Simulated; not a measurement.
**Ti: 5 runs along one coordinate**

System: Ti (Immm, 1 atom in the cell).
Method: DFT PBEsol, scalar-relativistic, plane waves, PAW, no spin polarisation.

The 5 runs differ only in the geometry, by a strain of the cell at fixed fractional positions. Against run 3, the strain is εxx = −0.02 η, εxz = η and εzz = −0.02 η. The structure derives from an entry of the Crystallography Open Database.

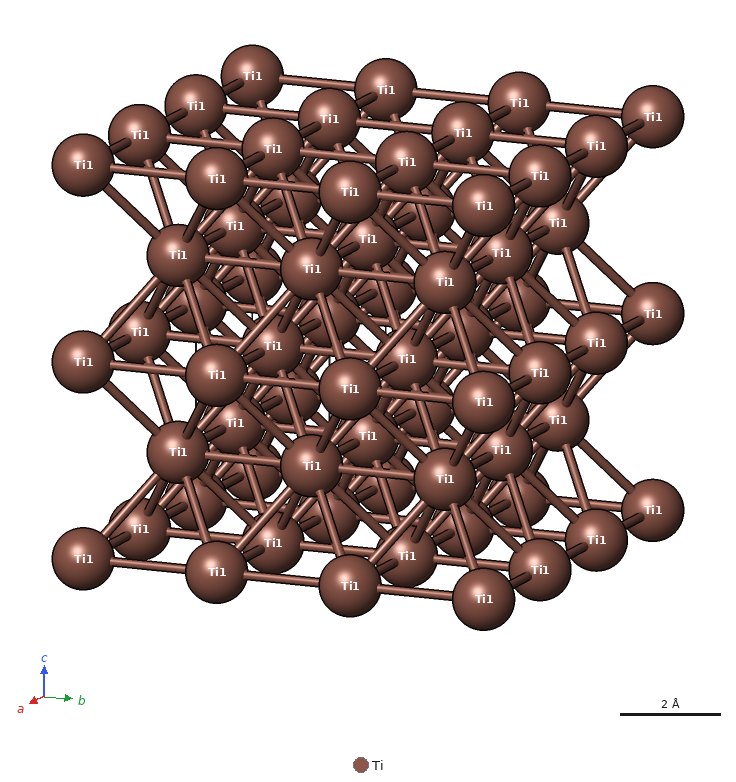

Figure 1. The structure of run 3 (ball-and-stick view of the cell 2 times as large as that of the calculation, set on its symmetry axes, repeated 3 × 3 × 2, seen slightly off an axis; atoms are numbered from 1 in the order of the input). An atom can appear more than once, as a periodic image.

## Input of run 3
```yaml
crystal:
  lattice:
    - [0.0380235216, 2.0279211513, 2.0279211513]
    - [2.0659446729, 0.0, 2.0659446729]
    - [2.0279211513, 2.0279211513, 0.0380235216]
  atoms:
    - { symbol: Ti, position: [0.0, 0.0, 0.0] }
basis:
  ecutwfc: 420
kpoints:
  mp_grid: { grid: [26, 26, 26] }
hamiltonian:
  xc: pbesol
scf:
  occupations: { method: gaussian, width: 0.15 }
output:
  forces: true
  stress: true
  eigenvalues: true
```

Command:
```bash
dft run input.yaml --threads 1 --pin off --max-ram 2560MiB --backend cpu --events-out ev --progress --plain --runs-dir out
```

Lattice vectors (Å) and fractional positions of run 3:
```
   0.038024    2.027921    2.027921
   2.065945    0.000000    2.065945
   2.027921    2.027921    0.038024
Ti  0.000000  0.000000  0.000000
```

Run 4 differs from it as follows:
```diff
-    - [0.0380235216, 2.0279211513, 2.0279211513]
-    - [2.0659446729, 0.0, 2.0659446729]
-    - [2.0279211513, 2.0279211513, 0.0380235216]
+    - [0.1140705648, 2.0279211513, 2.0279211513]
+    - [2.1419917161, 0.0, 2.1419917161]
+    - [2.0279211513, 2.0279211513, 0.1140705648]
```

## Results, with one run withheld

| run | strain parameter η (%) | free energy per atom, from the lowest run given (meV) | pressure (GPa) |
| --- | --- | --- | --- |
| 1 | −9.3783 | 60.89 | 0.85 |
| 2 | −5.6270 | 12.98 | 0.30 |
| 3 | 0.0000 | 0.00 | 0.13 |
| 4 | 3.7513 | ? | ? |
| 5 | 4.6866 | 46.68 | 0.70 |

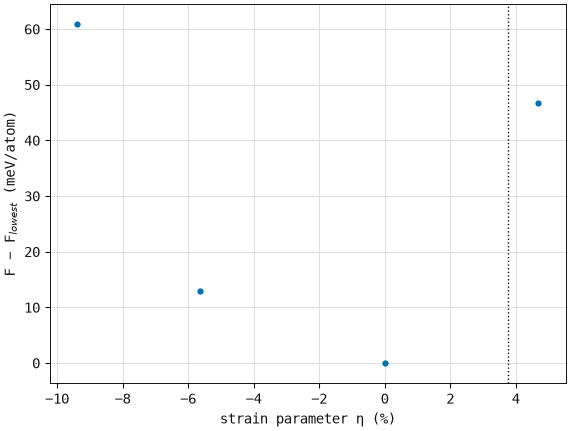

Figure 2. Free energy per atom of the runs given; the dotted line marks run 4.

What should run 4 give?

A quadratic polynomial in the coordinate, fitted to the 4 runs given, misses them by at most 0.55 meV per atom. With x = η + 2.5797, it reads F = −3.142 − 1.5816 x + 1.1579 x² (meV per atom). At run 4 it gives 33.26 meV per atom, and the run itself gives 33.82. The fit has its minimum at η = −1.8967 %. The fit misses that run by 0.56 meV per atom.

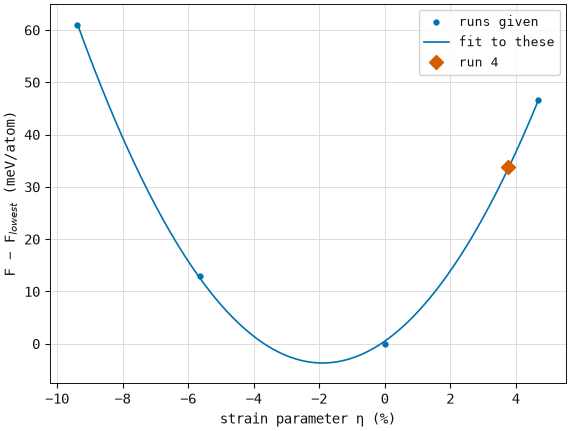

Figure 3. The fit and the withheld run.

## Output, shortened to warnings, some set-up lines, iterations and results (run 4)
```
Basis set: ecut = 420 eV, 323 PW (Γ), exchange–correlation on 40×48×40 points (8 copies of the dense FFT grid, shifted against one another)
Symmetry: 8 space group operations
k-points: 2471 of 17576
Initial density: superposition of atomic densities (neutral atoms: chi_scale 0, normalization atom), corrected by the library's trained network
[...]
SCF iter   1: F=—  HF=-2473.813335 eV  |F-HF|=—  |Δ(HF+E_count)|=         —  Δρ=6.76e-3  dr2=5.29e-3  ethr=1.77e-3  ⟨swp⟩=4.4  Hψ=127019  notcnv=0
SCF iter   2: F=—  HF=-2473.811613 eV  |F-HF|=—  |Δ(HF+E_count)|=   1.72e-3  Δρ=2.14e-3  dr2=3.96e-4  ethr=4.41e-5  ⟨swp⟩=3.0  Hψ=63870  notcnv=0
SCF iter   3: F=—  HF=-2473.811534 eV  |F-HF|=—  |Δ(HF+E_count)|=   7.87e-5  Δρ=1.09e-3  dr2=5.03e-5  ethr=3.30e-6  ⟨swp⟩=2.9  Hψ=41057  notcnv=0
SCF iter   4: F=—  HF=-2473.811554 eV  |F-HF|=—  |Δ(HF+E_count)|=   2.05e-5  Δρ=1.27e-4  dr2=8.78e-7  ethr=4.19e-7  ⟨swp⟩=1.0  Hψ=24710  notcnv=0
SCF iter   5: F=-2473.811554 eV  HF=-2473.811554 eV  |F-HF|=2.10e-8  |Δ(HF+E_count)|=   1.77e-7  Δρ=1.63e-5  dr2=3.74e-8  ethr=7.32e-9  ⟨swp⟩=1.2  Hψ=25600  notcnv=0
SCF iter   6: F=-2473.811554 eV  HF=-2473.811554 eV  |F-HF|=3.64e-12  |Δ(HF+E_count)|=   7.17e-9  Δρ=1.07e-6  dr2=8.68e-11  ethr=3.11e-10  ⟨swp⟩=2.0  Hψ=79133  notcnv=0
SCF 1 converged in 6 iterations: F = -2473.811554 eV  dr2 = 8.68e-11
SCF converged after 6 iterations
Free energy (F): -2473.811554 eV
Harris-Foulkes:  -2473.811554 eV  (|F-HF|=3.64e-12)
Internal energy: -2473.793773 eV  (E = F + TS)
E sigma→0 (E₀):  -2473.802664 eV
Entropy (-TS):   -0.017782 eV (-17.782 meV/atom)
Fermi energy:    13.845665 eV
--- Per-component energies (eV) ---
  E_band       = -148.452505
  E_kinetic    = 273.564622
  E_local      = -792.637875  (includes V_loc(G=0)·N_el)
  E_nonlocal   = 9.689211
  E_hartree    = 326.887205
  E_xc         = -96.980591
  E_vxc        = -121.882198  (∫ρ·V_xc dr)
  E_paw        = -1022.764737  (= ΣΔE_a)
  E_vpaw       = -170.960979  (= ΣTr[D̂ρ^β])
  E_aug_tail   = 0.000112  (compensation charges beyond the density's cutoff)
  E_ewald      = -1171.691102
  E_core_change = 0.139384  (= ΣΔE_core)
  E_smearing   = -0.017782  (= −TS)
  E_closure    = 0.000000  (closes the sum)
  Σ components = -2473.811554   (vs F -2473.811554, Δ=0.00e0)
--- Forces (eV/Å), atoms counted from 1 ---
  atom   1  Ti     0.00000000     0.00000000    -0.00000000
  max |Σ_I F_I| component: 1.23e-32 eV/Å
--- Stress (GPa, compression-positive) ---
        0.842472       0.000000      -6.181513
        0.000000      -0.027140       0.000000
       -6.181513       0.000000       0.842472
  P = ⅓ Tr σ = 0.5526 GPa (5.526 kbar)
```

Timing: 5 timed runs behind this (PBEsol single point) took 45 to 68 s of wall time each (median 66 s), on one thread of Intel Xeon at 2.5 GHz (Skylake/Cascade Lake). The hosts were shared with other jobs. The program was a development build.
